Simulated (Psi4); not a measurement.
**CAM-B3LYP/6-31G(d) (spherical functions) run of C4H5N ((Z)-2-Butenenitrile)**

What is the vertical singlet–triplet gap of C4H5N ((Z)-2-Butenenitrile) at CAM-B3LYP/6-31G* (spherical functions)? 

Program for the calculation: Psi4 1.11.

1 further run of the same task is left out (set aside as unsound or not needed). Runs told in other sessions of the task aren't counted.

**Experimental background.**

NIST CCCBDB quotes, for the gas: dipole moment 4.08 D.

How close the calculation comes is told below.

## Step 1: The system as given

The species is C4H5N (10 atoms), meant as a singlet with charge 0. SMILES: `C/C=C\C#N`. The coordinates come from a PBE0-D4/def2-TZVP relaxation.

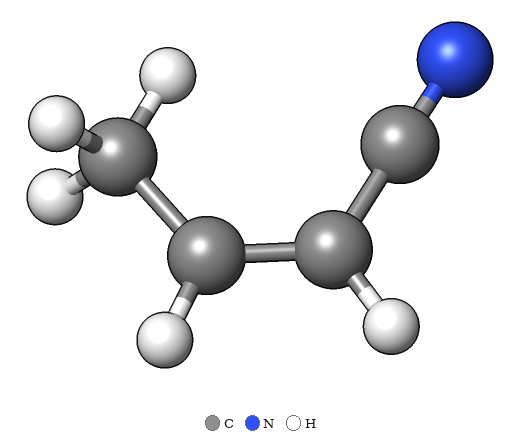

Viewed from a chosen angle; carbon grey, nitrogen blue, hydrogen white.

## Step 2: Energy and gradient at CAM-B3LYP/6-31G(d) (spherical functions)

The input, c4h5n.json:

```json
{
 "schema_name": "qcschema_input",
 "schema_version": 1,
 "molecule": {
  "schema_name": "qcschema_molecule",
  "schema_version": 2,
  "symbols": ["C", "C", "C", "C", "N", "H", "H", "H", "H", "H"],
  "geometry": [-1.65228204, -1.70719748, 0.62245689, 0.94399379, -0.70067265, 0.9273264, 1.89036863, 1.32883651, -0.23419376, 0.46472145, 2.81353764, -1.96106329, -0.67189212, 4.0316551, -3.36418493, -2.7682598, -0.58541826, -0.69698769, -1.58931636, -3.66066407, -0.05351704, -2.62428157, -1.74879035, 2.4474032, 2.18896426, -1.70714079, 2.21326613, 3.81800266, 1.93581654, 0.09949408],
  "molecular_charge": 0,
  "molecular_multiplicity": 1,
  "fix_symmetry": "c1",
  "fix_com": true,
  "fix_orientation": true
 },
 "driver": "gradient",
 "model": {
  "method": "cam-b3lyp",
  "basis": "6-31G*"
 },
 "keywords": {
  "puream": true,
  "e_convergence": 1e-09,
  "d_convergence": 1e-08,
  "scf_type": "pk",
  "dft_radial_points": 99,
  "dft_spherical_points": 590,
  "scf_properties": ["MAYER_INDICES", "WIBERG_LOWDIN_INDICES", "MULLIKEN_CHARGES"]
 }
}
```

Launch:

```bash
$ psi4 --qcschema c4h5n.json -n 1 --memory 2200MB
```

stdout:

```text
[...]
  Running in c1 symmetry.
[...]
  Nuclear repulsion =  142.540530482370741
[...]
  Multiplicity = 1
[...]
  Nalpha       = 18
  Nbeta        = 18
[...]
    Number of basis functions: 80
[...]
   @RKS iter   1:  -209.81822719253859   -7.28445e-01   7.89605e-03 DIIS/ADIIS
[...]
   @RKS iter  12:  -210.02554602639071   -5.79803e-12   6.24582e-09 DIIS
[...]
    Orbital Energies [Eh]
    ---------------------
    Doubly Occupied:
       1A    -14.404073     2A    -10.298592     3A    -10.296743
       4A    -10.295318     5A    -10.265212     6A     -0.985536
       7A     -0.911116     8A     -0.809603     9A     -0.698036
      10A     -0.586484    11A     -0.556112    12A     -0.504324
      13A     -0.468703    14A     -0.455221    15A     -0.434264
      16A     -0.422784    17A     -0.393161    18A     -0.329058
[...]
  @RKS Final Energy:  -210.02554602639071
   => Energetics <=
    Nuclear Repulsion Energy =            142.5405304823707411
    One-Electron Energy =                -563.9046196168699225
    Two-Electron Energy =                 233.3156316057143442
    DFT Exchange-Correlation Energy =     -21.9770884976058873
    Empirical Dispersion Energy =           0.0000000000000000
    VV10 Nonlocal Energy =                  0.0000000000000000
    Total Energy =                       -210.0255460263907139
[...]
 Multipole Moments:
 ------------------------------------------------------------------------------------
     Multipole            Electronic (a.u.)      Nuclear  (a.u.)        Total (a.u.)
 ------------------------------------------------------------------------------------
 L = 1.  Multiply by 2.5417464519 to convert [e a0] to [Debye]
 Dipole X            :         -3.6858894            4.2026753            0.5167859
 Dipole Y            :        -33.9866110           32.8624129           -1.1241981
 Dipole Z            :         24.4869383          -23.4124784            1.0744599
 Magnitude           :                                                    1.6387047
[...]
  Mulliken Charges: (a.u.)
   Center  Symbol    Alpha    Beta     Spin     Total
       1     C     3.25173  3.25173  0.00000 -0.50346
       2     C     3.02700  3.02700  0.00000 -0.05400
       3     C     3.08231  3.08231  0.00000 -0.16462
       4     C     2.93653  2.93653  0.00000  0.12693
       5     N     3.64299  3.64299  0.00000 -0.28599
       6     H     0.40554  0.40554  0.00000  0.18891
       7     H     0.41253  0.41253  0.00000  0.17494
       8     H     0.41254  0.41254  0.00000  0.17492
       9     H     0.42131  0.42131  0.00000  0.15739
      10     H     0.40751  0.40751  0.00000  0.18497
[...]
  -Total Gradient:
     Atom            X                  Y                   Z
    ------   -----------------  -----------------  -----------------
       1        0.003931466968     0.002714067189    -0.000451457576
       2       -0.004408901678    -0.001057629296    -0.001017699126
       3       -0.004194822516     0.002092530158    -0.003339757733
       4       -0.002634891950     0.001989427904    -0.002615140241
       5        0.006378930018    -0.006608198796     0.007699937745
       6        0.000833844309    -0.000458863520     0.000697592561
       7        0.000314609084     0.001033690362     0.000714235572
       8        0.000959746481    -0.000165700774    -0.000847884460
       9       -0.000303280380     0.000647329102    -0.000619919330
      10       -0.000879110406    -0.000182951334    -0.000223736292
[...]
```

Run time: 19 s. Hardware: 1 thread of Intel Xeon 6975P-C (Granite Rapids), shared host; peak memory 1.4 GiB.

## Step 3: The triplet at the same level

The input, job.inp:

```
memory 2200 mb

molecule {
  0 3
  C     -0.874350    -0.903410     0.329390
  C      0.499540    -0.370780     0.490720
  C      1.000340     0.703190    -0.123930
  C      0.245920     1.488860    -1.037750
  N     -0.355550     2.133460    -1.780250
  H     -1.464900    -0.309790    -0.368830
  H     -0.841030    -1.937140    -0.028320
  H     -1.388710    -0.925420     1.295110
  H      1.158350    -0.903380     1.171210
  H      2.020400     1.024390     0.052650
  symmetry c1
  no_reorient
  no_com
}

set {
  reference uks
  puream true
  e_convergence 1e-09
  d_convergence 1e-08
  scf_type pk
  dft_radial_points 99
  dft_spherical_points 590
  maxiter 100
}

e_tot, wfn = gradient("cam-b3lyp/6-31G*", return_wfn=True)
oeprop(wfn, "WIBERG_LOWDIN_INDICES", "QUADRUPOLE", "DIPOLE")
```

Launch:

```bash
$ psi4 -n 1 job.inp job.out
```

job.out, cut to the lines that bear on the results:

```text
[...]
  Running in c1 symmetry.
[...]
  Nuclear repulsion =  142.540530378907960
[...]
  Multiplicity = 3
[...]
  Nalpha       = 19
  Nbeta        = 17
[...]
    Number of basis functions: 80
[...]
   @UKS iter   1:  -209.66978716733857   -5.80005e-01   7.69581e-03 DIIS/ADIIS
[...]
   @UKS iter  18:  -209.88475444395365   -4.26326e-12   6.86373e-09 DIIS
[...]
   @S^2 Observed:                2.022132609E+00
[...]
  @UKS Final Energy:  -209.88475444395365
   => Energetics <=
    Nuclear Repulsion Energy =            142.5405303789079596
    One-Electron Energy =                -563.6937488519815815
    Two-Electron Energy =                 233.2791370421835779
    DFT Exchange-Correlation Energy =     -22.0106730130636379
    Empirical Dispersion Energy =           0.0000000000000000
    VV10 Nonlocal Energy =                  0.0000000000000000
    Total Energy =                       -209.8847544439536534
  UHF NO Occupations:
  HONO-2 :   17  A 1.9920698
  HONO-1 :   18  A 1.0000000
[...]
  -Total Gradient:
     Atom            X                  Y                   Z
    ------   -----------------  -----------------  -----------------
       1       -0.006088420366    -0.003465375408     0.000124287470
       2        0.056317502515     0.140554081401    -0.084274122417
       3       -0.035084569819    -0.158363447916     0.106690532672
       4       -0.058996507924     0.052415943508    -0.064553314754
       5        0.033716880443    -0.034343758500     0.040251465450
       6        0.001904003354    -0.000179281926     0.000926331266
       7        0.002618651793     0.003624048826     0.001435572474
       8        0.004079924246     0.000905391104    -0.002115092251
       9        0.001755203825     0.000900500398     0.000039427469
      10       -0.000224841555    -0.002044235056     0.001471055150
[...]
 Multipole Moments:
[...]
```

It took 35 s on 1 thread of Intel Xeon 6975P-C (Granite Rapids), shared host; peak memory 1.4 GiB.

## Step 4: Outcome

Level: CAM-B3LYP/6-31G* (spherical functions).

| quantity | value |
| --- | --- |
| singlet: total energy | -210.02555 Eh |
| singlet: dipole moment | 4.17 D |
| singlet: HOMO energy | -8.95 eV |
| singlet: LUMO energy | 0.25 eV |
| singlet: HOMO–LUMO gap | 9.20 eV |
| singlet: largest force on an atom | 0.616 eV/Å |
| triplet: total energy | -209.88475 Eh |
| triplet: dipole moment | 3.73 D |
| triplet: HOMO energy (highest over α and β) | -5.21 eV |
| triplet: LUMO energy (lowest over α and β) | -3.54 eV |
| triplet: ⟨S²⟩ | 2.022 |
| triplet: largest force on an atom | 9.983 eV/Å |
| vertical energy of the triplet above the singlet | 3.831 eV |

In words: At this shape the triplet lies 3.83 eV (88 kcal/mol) above the singlet. The largest force (singlet) is 0.62 eV/Å: the shape isn't a stationary point for this species at this level. At CAM-B3LYP/6-31G*: The measured dipole moment is 4.08 D (NIST CCCBDB); the computed value is 0.09 D (2.1 %) too high. With no_com the log's rotational constants are taken about the origin, not the centre of mass, so they aren't the molecule's.
